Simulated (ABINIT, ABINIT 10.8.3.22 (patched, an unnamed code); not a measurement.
## Converging GW for BN (P6_3mc) in ABINIT

Wanted: a converged G0W0 gap of BN (P6_3mc), or an estimate of the limit.

Main program and level: ABINIT 10.8.3.22 (patched build); PBEsol and many-body steps on it, plane waves.

The database entry behind the starting cell has ideal inner coordinates that were not refined, so it need not match the best structure at ambient conditions.

### 1. Set-up

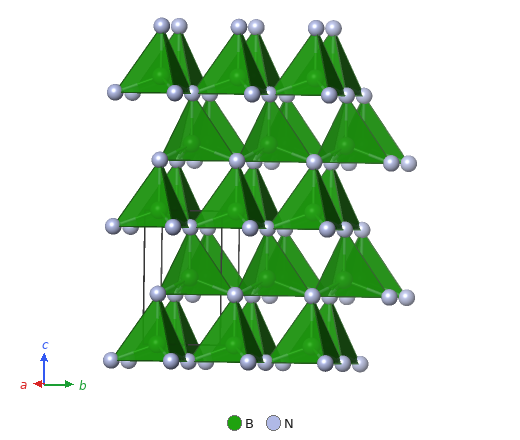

The cell as given, slightly off an axis (boron green, nitrogen light blue). 2×3×2 cells are drawn. Some periodic images of atoms are drawn too.

The cell and positions come from the Crystallography Open Database and are kept as given unless a step says otherwise. This is not the form that BN usually takes at ambient conditions.

### 2. Empty states on the mesh, 3×3×2 mesh, 49 bands

This step: ABINIT 10.8.3.22 (patched build); DFT, PBEsol, plane waves, norm-conserving pseudopotentials.

The sums over transitions need many empty states on a uniform mesh; this step solves for them.

run.abi

```
acell 3*1.0 Angstrom
rprim 
  2.536000000002 -0.000000000000 0.000000000000
  -1.268000000000 2.196240423999 0.000000000000
  0.000000000000 0.000000000000 4.199000000000
ntypat 2
znucl 5 7
natom 4
typat 1 1 2 2
xred 
  0.666666666667 0.333333333333 0.000000000000
  0.333333333333 0.666666666667 0.500000000000
  0.666666666667 0.333333333333 0.375000000000
  0.333333333333 0.666666666667 0.875000000000
pp_dirpath "pseudos"
pseudos "B.upf, N.upf"
ecut 36
ngkpt 3 3 2
nshiftk 1
shiftk 0 0 0
kptopt 1
chksymbreak 0
iscf -2
irdden 1
istwfk *1
nband 49
nbdbuf 4
tolwfr 1e-09
nstep 60
prtvol 0
indata_prefix "in"
outdata_prefix "out"
tmpdata_prefix "tmp"
```

On the command line:

```
abinit run.abi > log
```

Numbers of over 12 decimals in the logs are rounded to 6 here.

Output:

```text
.Version 10.8.3.22 of ABINIT. v10.8.2 released Aug 2026.

 Symmetries : space group P6_3 m c (#186); Bravais hP (primitive hexag.)
[... echo of the input left out ...]
== DATASET  1 ==================================================================
-   mpi_nproc: 1, omp_nthreads: -1 (-1 if OMP is not activated)

--- !DatasetInfo
iteration_state: {dtset: 1, }
dimensions: {natom: 4, nkpt: 6, mband: 49, nsppol: 1, nspinor: 1, nspden: 1, mpw: 1677, }
cutoff_energies: {ecut:  36.0, pawecutdg:  -1.0, }
[...]
2.03670    2.03670    2.18134    2.33836    2.37426    2.37426    2.47227    2.48568
   2.48568    2.64172    2.87426    2.87426    2.87988    3.03429    3.03452    3.08974
   3.09382
 prteigrs : prtvol=0 or 1, do not print more k-points.

== END DATASET(S) ==============================================================
================================================================================

 -outvars: echo values of variables after computation  --------
            nband          49
             nkpt           6
          spgroup         186
 [... the other variables as echoed above ...]

 Calculation completed.
```

Elapsed: 9.1 s, on 1 MPI rank of Arm Neoverse V1, shared host; peak memory 0.06 GiB.

Numbers from this step:

| Quantity | Value |
| --- | --- |
| gap | 5.041 eV |
| k of the valence top | 0, 0, 0 |
| k of the conduction bottom | 0.3333, 0.3333, 0 |
| least direct gap | 8.446 eV |
| k points computed | 6 |
| lowest point of the top converged band, above the valence top | 63.4194 eV |

On this mesh the gap is 5.041 eV.

The density comes from a self-consistent run that is not shown.

### 3. Screening, 3×3×2 mesh, 16 bands, screening to 62.6 eV

The RPA dielectric matrix is built and inverted for each q.

This step: RPA screening on PBEsol, plane waves, norm-conserving pseudopotentials.

Changes to run.abi since step 2:

```diff
@@ -22,10 +22,11 @@
 chksymbreak 0
-iscf -2
-irdden 1
 istwfk *1
-nband 49
-nbdbuf 4
-tolwfr 1e-09
-nstep 60
-prtvol 0
+occopt 1
+irdwfk 1
+optdriver 3
+nband 16
+ecuteps 2.3
+inclvkb 2
+awtr 1
+symchi 1
 indata_prefix "in"
```

On the command line:

```
abinit run.abi > log
```

Output:

```text
.Version 10.8.3.22 of ABINIT. v10.8.2 released Aug 2026.

 Symmetries : space group P6_3 m c (#186); Bravais hP (primitive hexag.)
[... echo of the input left out ...]
== DATASET  1 ==================================================================
-   mpi_nproc: 1, omp_nthreads: -1 (-1 if OMP is not activated)

--- !DatasetInfo
iteration_state: {dtset: 1, }
dimensions: {natom: 4, nkpt: 6, mband: 16, nsppol: 1, nspinor: 1, nspden: 1, mpw: 1677, }
cutoff_energies: {ecut:  36.0, pawecutdg:  -1.0, }
electrons: {nelect:   1.60000000E+01, charge:   0.00000000E+00, occopt:   1.00000000E+00, tsmear:   1.00000000E-02, }

 SCREENING: Calculation of the susceptibility and dielectric matrices

 Based on a program developped by R.W. Godby, V. Olevano, G. Onida, and L. Reining.
 Incorporated in ABINIT by V. Olevano, G.-M. Rignanese, and M. Torrent.
.Using double precision arithmetic ; gwpc =  8

[... cell and pseudopotentials left out ...]
--------------------------------------------------------------------------------

 ==== K-mesh for the wavefunctions ====
 Number of points in the irreducible wedge :     6
[... list of points left out ...]
 Together with 12 symmetry operations and time-reversal symmetry
 yields    18 points in the full Brillouin Zone.

 ==== Q-mesh for the screening function ====
 Number of points in the irreducible wedge :     6
[... list of points left out ...]
 Together with 12 symmetry operations and time-reversal symmetry
 yields    18 points in the full Brillouin Zone.

 setmesh: FFT mesh size selected  =    18x   18x   30
          total number of points  =         9720

 vcoul_init : cutoff-mode = AUXILIARY_FUNCTION
 q-points for optical limit:   1
     1)      0.000010    0.000020    0.000030

- screening: taking advantage of time-reversal symmetry
- Maximum band index for partially occupied states nbvw = 8
- Remaining bands to be divided among processors   nbcw = 8
- Number of bands treated by each node ~8

 Number of electrons calculated from density =   16.0000; Expected =   16.0000
 average of density, n =  0.101379
 r_s =    1.3304
 omega_plasma =   30.7135 [eV]

 calculating chi0 at frequencies [eV] :
  1    0.000000E+00    0.000000E+00
  2    0.000000E+00    3.071353E+01

--------------------------------------------------------------------------------
  q-point number  1        q = ( 0.000000, 0.000000, 0.000000) [r.l.u.]
--------------------------------------------------------------------------------
[... chi0 elements left out ...]
 For q-point:  0.000010 0.000020 0.000030
  dielectric constant =   5.1347
  dielectric constant without local fields =   5.2673

  Average fulfillment of the sum rule on Im[epsilon] for q-point    1 :     24.87  [%]
[... wings left out ...]
  q-point number  2        q = ( 0.333333, 0.000000, 0.000000) [r.l.u.]
--------------------------------------------------------------------------------
[... chi0 elements left out ...]
  Average fulfillment of the sum rule on Im[epsilon] for q-point    2 :     34.48  [%]

 [... 4 further q-points ...]
```

The job ended after 2.2 s (1 MPI rank; peak memory 0.08 GiB).

Numbers from this step:

```
ε∞ with local fields, on this mesh, along the program's q direction : 5.135
the same without local fields                                       : 5.267
plasma frequency                                                    : 30.71 eV
plane waves in the screening matrix                                 : 23
```

Local fields lower ε∞ by 3 %. On a Γ-centred mesh this coarse the value itself is usually too large, while a short band sum pulls it down.

### 4. 16 bands, 62.6 eV

The self-energy is evaluated for the states that the input lists, and the levels follow from it, in one-shot runs by the linearised quasiparticle equation.

This step: G0W0 on PBEsol, plane waves, norm-conserving pseudopotentials.

Changes to run.abi since step 3:

```diff
@@ -25,8 +25,17 @@
 irdwfk 1
-optdriver 3
+optdriver 4
 nband 16
+gwcalctyp 0
+ecutsigx 36
+symsigma 1
+nkptgw 2
+kptgw 
+  0.0000000000 0.0000000000 0.0000000000
+  0.3333333333 0.3333333333 0.0000000000
+bdgw 
+  7 10
+  7 11
 ecuteps 2.3
-inclvkb 2
-awtr 1
-symchi 1
+irdscr 1
+ppmodel 1
 indata_prefix "in"
```

On the command line:

```
abinit run.abi > log
```

Output:

```text
.Version 10.8.3.22 of ABINIT. v10.8.2 released Aug 2026.

 Symmetries : space group P6_3 m c (#186); Bravais hP (primitive hexag.)
[... echo of the input left out ...]
== DATASET  1 ==================================================================
-   mpi_nproc: 1, omp_nthreads: -1 (-1 if OMP is not activated)

--- !DatasetInfo
iteration_state: {dtset: 1, }
dimensions: {natom: 4, nkpt: 6, mband: 16, nsppol: 1, nspinor: 1, nspden: 1, mpw: 1677, }
cutoff_energies: {ecut:  36.0, pawecutdg:  -1.0, }
electrons: {nelect:   1.60000000E+01, charge:   0.00000000E+00, occopt:   1.00000000E+00, tsmear:   1.00000000E-02, }

 SIGMA: Calculation of the GW corrections

 Based on a program developped by R.W. Godby, V. Olevano, G. Onida, and L. Reining.
 Incorporated in ABINIT by V. Olevano, G.-M. Rignanese, and M. Torrent.
.Using double precision arithmetic ; gwpc =  8

[... cell and pseudopotentials left out ...]
--------------------------------------------------------------------------------

 ==== K-mesh for the wavefunctions ====
 Number of points in the irreducible wedge :     6
[... list of points left out ...]
 Together with 12 symmetry operations and time-reversal symmetry
 yields    18 points in the full Brillouin Zone.

 ==== Q-mesh for screening function ====
 Number of points in the irreducible wedge :     6
[... list of points left out ...]
 Together with 12 symmetry operations and time-reversal symmetry
 yields    18 points in the full Brillouin Zone.

 vcoul_init : cutoff-mode = AUXILIARY_FUNCTION
 q-points for optical limit:   1
     1)      0.000010    0.000020    0.000030
 setmesh: FFT mesh size selected  =    27x   27x   48
          total number of points  =        34992

 Number of electrons calculated from density =   16.0000; Expected =   16.0000
 average of density, n =  0.101379
 r_s =    1.3304
 omega_plasma =   30.7135 [eV]

 === KS Band Gaps ===
  >>>> For spin  1
   Minimum direct gap =   8.4459 [eV], located at k-point      :   0.0000  0.0000  0.0000
   Fundamental gap    =   5.0411 [eV], Top of valence bands at :   0.0000  0.0000  0.0000
                                       Bottom of conduction at :   0.3333  0.3333  0.0000
 SIGMA fundamental parameters:
 PLASMON POLE MODEL  1
 number of plane-waves for SigmaX                 1677
 number of plane-waves for SigmaC and W             23
 number of plane-waves for wavefunctions          1677
 number of bands                                    16
 number of independent spin polarizations            1
 number of spinorial components                      1
 number of k-points in IBZ                           6
 number of q-points in IBZ                           6
 number of symmetry operations                      12
 number of k-points in BZ                           18
 number of q-points in BZ                           18
 number of frequencies for dSigma/dE                 9
 frequency step for dSigma/dE [eV]                0.25
 number of omega for Sigma on real axis              0
 max omega for Sigma on real axis  [eV]           0.00
 zcut for avoiding poles [eV]                     0.10

 EPSILON^-1 parameters (SCR file):
 dimension of the eps^-1 matrix on file             23
 dimension of the eps^-1 matrix used                23
 number of plane-waves for wavefunctions          1677
 number of bands                                    16
 number of q-points in IBZ                           6
 number of frequencies                               2
 number of real frequencies                          1
 number of imag frequencies                          1

 matrix elements of self-energy operator (all in [eV])

 Perturbative Calculation

--- !SelfEnergy_ee
iteration_state: {dtset: 1, }
kpoint     : [   0.000,    0.000,    0.000, ]
spin       : 1
KS_gap     :    8.446
QP_gap     :   11.043
Delta_QP_KS:    2.597
data: !SigmaeeData |
     Band     E0 <VxcDFT>   SigX SigC(E0)      Z dSigC/dE  Sig(E)    E-E0       E
        7   8.522 -18.525 -22.211   4.139   0.843  -0.186 -18.143   0.382   8.904
        8   8.522 -18.525 -22.211   4.139   0.843  -0.186 -18.143   0.382   8.904
        9  16.968 -13.576  -6.745  -3.368   0.860  -0.163 -10.597   2.979  19.947
       10  16.968 -13.576  -6.745  -3.368   0.860  -0.163 -10.597   2.979  19.947

--- !SelfEnergy_ee
iteration_state: {dtset: 1, }
kpoint     : [   0.333,    0.333,    0.000, ]
spin       : 1
KS_gap     :   10.530
QP_gap     :   13.066
Delta_QP_KS:    2.536
data: !SigmaeeData |
     Band     E0 <VxcDFT>   SigX SigC(E0)      Z dSigC/dE  Sig(E)    E-E0       E
        7   3.033 -16.107 -21.018   4.686   0.820  -0.220 -16.291  -0.184   2.849
        8   3.033 -16.108 -21.018   4.686   0.820  -0.220 -16.291  -0.184   2.849
        9  13.563 -12.056  -6.379  -2.980   0.872  -0.147  -9.704   2.352  15.915
       10  22.069 -15.753  -7.525  -4.170   0.833  -0.201 -12.372   3.380  25.449
       11  22.069 -15.753  -7.525  -4.170   0.833  -0.201 -12.373   3.381  25.449

== END DATASET(S) ==============================================================
================================================================================

 -outvars: echo values of variables after computation  --------
           etotal      0.0000000000E+00
            nband          16
             nkpt           6
          spgroup         186
 [... the other variables as echoed above ...]

 Calculation completed.
```

Wall time 2 s (1 MPI rank); peak memory 0.09 GiB.

This step gave:

- G0W0 gap on the points computed: 7.011 eV
- starting gap on the mesh: 5.041 eV
- k of the valence top: 0, 0, 0
- k of the conduction bottom: 0.3333, 0.3333, 0
- Z at the valence top: 0.843
- Z at the conduction bottom: 0.872
- least direct G0W0 gap on the computed points: 11.04 eV

The gap on the mesh goes from 5.04 eV to 7.01 eV, a correction of +1.97 eV.

### 5. Screening, 3×3×2 mesh, 23 bands, screening to 114.3 eV

This step: RPA screening on PBEsol, plane waves, norm-conserving pseudopotentials.

Changes to run.abi since step 4:

```diff
@@ -25,17 +25,8 @@
 irdwfk 1
-optdriver 4
-nband 16
-gwcalctyp 0
-ecutsigx 36
-symsigma 1
-nkptgw 2
-kptgw 
-  0.0000000000 0.0000000000 0.0000000000
-  0.3333333333 0.3333333333 0.0000000000
-bdgw 
-  7 10
-  7 11
-ecuteps 2.3
-irdscr 1
-ppmodel 1
+optdriver 3
+nband 23
+ecuteps 4.2
+inclvkb 2
+awtr 1
+symchi 1
 indata_prefix "in"
```

On the command line:

```
abinit run.abi > log
```

Output:

```text
.Version 10.8.3.22 of ABINIT. v10.8.2 released Aug 2026.

 Symmetries : space group P6_3 m c (#186); Bravais hP (primitive hexag.)
[... echo of the input left out ...]
== DATASET  1 ==================================================================
-   mpi_nproc: 1, omp_nthreads: -1 (-1 if OMP is not activated)

--- !DatasetInfo
iteration_state: {dtset: 1, }
dimensions: {natom: 4, nkpt: 6, mband: 23, nsppol: 1, nspinor: 1, nspden: 1, mpw: 1677, }
cutoff_energies: {ecut:  36.0, pawecutdg:  -1.0, }
electrons: {nelect:   1.60000000E+01, charge:   0.00000000E+00, occopt:   1.00000000E+00, tsmear:   1.00000000E-02, }

 SCREENING: Calculation of the susceptibility and dielectric matrices

 Based on a program developped by R.W. Godby, V. Olevano, G. Onida, and L. Reining.
 Incorporated in ABINIT by V. Olevano, G.-M. Rignanese, and M. Torrent.
.Using double precision arithmetic ; gwpc =  8

[... cell and pseudopotentials left out ...]
--------------------------------------------------------------------------------

 ==== K-mesh for the wavefunctions ====
 Number of points in the irreducible wedge :     6
[... list of points left out ...]
 Together with 12 symmetry operations and time-reversal symmetry
 yields    18 points in the full Brillouin Zone.

 ==== Q-mesh for the screening function ====
 Number of points in the irreducible wedge :     6
[... list of points left out ...]
 Together with 12 symmetry operations and time-reversal symmetry
 yields    18 points in the full Brillouin Zone.

 setmesh: FFT mesh size selected  =    15x   15x   30
          total number of points  =         6750

 vcoul_init : cutoff-mode = AUXILIARY_FUNCTION
 q-points for optical limit:   1
     1)      0.000010    0.000020    0.000030

- screening: taking advantage of time-reversal symmetry
- Maximum band index for partially occupied states nbvw = 8
- Remaining bands to be divided among processors   nbcw = 15
- Number of bands treated by each node ~15

 Number of electrons calculated from density =   16.0000; Expected =   16.0000
 average of density, n =  0.101379
 r_s =    1.3304
 omega_plasma =   30.7135 [eV]

 calculating chi0 at frequencies [eV] :
  1    0.000000E+00    0.000000E+00
  2    0.000000E+00    3.071353E+01

--------------------------------------------------------------------------------
  q-point number  1        q = ( 0.000000, 0.000000, 0.000000) [r.l.u.]
--------------------------------------------------------------------------------
[... chi0 elements left out ...]
 For q-point:  0.000010 0.000020 0.000030
  dielectric constant =   5.1957
  dielectric constant without local fields =   5.4719

  Average fulfillment of the sum rule on Im[epsilon] for q-point    1 :     36.85  [%]
[... wings left out ...]
  q-point number  2        q = ( 0.333333, 0.000000, 0.000000) [r.l.u.]
--------------------------------------------------------------------------------
[... chi0 elements left out ...]
  Average fulfillment of the sum rule on Im[epsilon] for q-point    2 :     49.72  [%]

 [... 4 further q-points ...]
```

Run time: 2.5 s. Hardware: 1 MPI rank; peak memory 0.08 GiB.

Numbers from this step:

```
ε∞ with local fields, on this mesh, along the program's q direction : 5.196
the same without local fields                                       : 5.472
plasma frequency                                                    : 30.71 eV
plane waves in the screening matrix                                 : 67
```

[end of part 1 of 2]

[Paths, hosts, dates, memory and timing lines, banners, echoed tables and standing remarks are left out of the program output.]

[Logs are printed without paths, hosts, clocks, repeated set-up lines and the standing remarks that a program may print on its own settings, such as how far it seeks lower states.]

[Runs of the session that timed out or met a known fault of the program may be left out.]

[Hosts, paths, dates, database ids (printed as entryN), source tags and the programs' standing remarks are cut or masked in the printed files.]

[G0W0 gaps are taken among the corrected bands and points alone; a level outside them can change the order at an edge.]

[Where the unnamed code stands beside ABINIT at settings called matched, ABINIT's density can come from a denser mesh and the files from another edition; pairs whose starting gaps differed by over 0.03 eV were left out, so agreement reads better than it is.]
